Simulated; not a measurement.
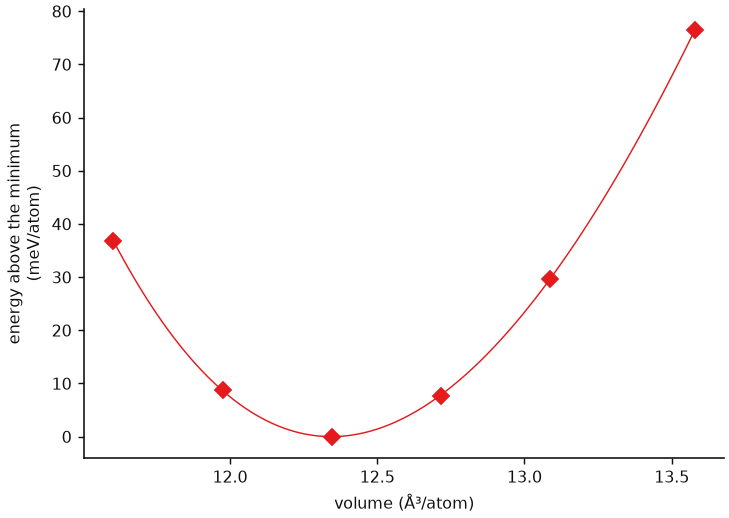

Plotted: energy above the minimum against volume for CoSi₄Ru₃, space group Im-3m (No. 229) (cell built by us, not taken from a database).

Structure:
```yaml
crystal:
  lattice:
    - [-2.91188, 2.91188, 2.91188]
    - [2.91188, -2.91188, 2.91188]
    - [2.91188, 2.91188, -2.91188]
  atoms:
    - { symbol: Co, position: [0.00000, 0.00000, 0.00000] }
    - { symbol: Si, position: [0.50000, 0.50000, 0.50000] }
    - { symbol: Si, position: [0.00000, 0.50000, 0.00000] }
    - { symbol: Si, position: [0.50000, 0.00000, 0.00000] }
    - { symbol: Si, position: [0.00000, 0.00000, 0.50000] }
    - { symbol: Ru, position: [0.50000, 0.00000, 0.50000] }
    - { symbol: Ru, position: [0.00000, 0.50000, 0.50000] }
    - { symbol: Ru, position: [0.50000, 0.50000, 0.00000] }
```

Calculation: third-order Birch-Murnaghan fit to density functional energies at scaled volumes of the given relaxed cell, shape and atoms relaxed at each volume; energies count from the fitted minimum; plane waves with PAW datasets, Γ-centred k mesh. Level: PBE, collinear spin. The state reached is ferromagnetic.

wave cutoff 420 eV; k mesh 10×10×10; occupations Gaussian; smearing width 0.1 eV.

From this curve and the settings, what does the calculation give for the pressure and largest moment at the same points?

The pressure falls from 16.72 GPa at volume 11.604 Å³/atom to −18.09 GPa at 13.579 Å³/atom, and changes sign near 12.35 Å³/atom. The largest moment rises from 0.53 μB at volume 11.604 Å³/atom to 0.80 μB at 13.579 Å³/atom.

```tsv
volume (Å³/atom)	pressure (GPa)	largest moment (μB)
11.604	16.72	0.53
11.975	7.69	0.59
12.345	0.00	0.63
12.715	-6.61	0.69
13.086	-12.13	0.73
13.579	-18.09	0.80
```

Wall times with 8 atoms in the input, where recorded: PBE single point (5 runs), 50 to 61 s each; PBE cell relaxation, 1.9 min. They ran on one thread of Arm Neoverse V2. Launch command: `dft run input.yaml --threads 1 --pin off --max-ram 2560MiB --backend cpu --events-out ev --progress --plain --runs-dir out`. The times give a sense of scale, and aren't a controlled comparison. The hosts were shared, so the times are rough. The program was a development build.
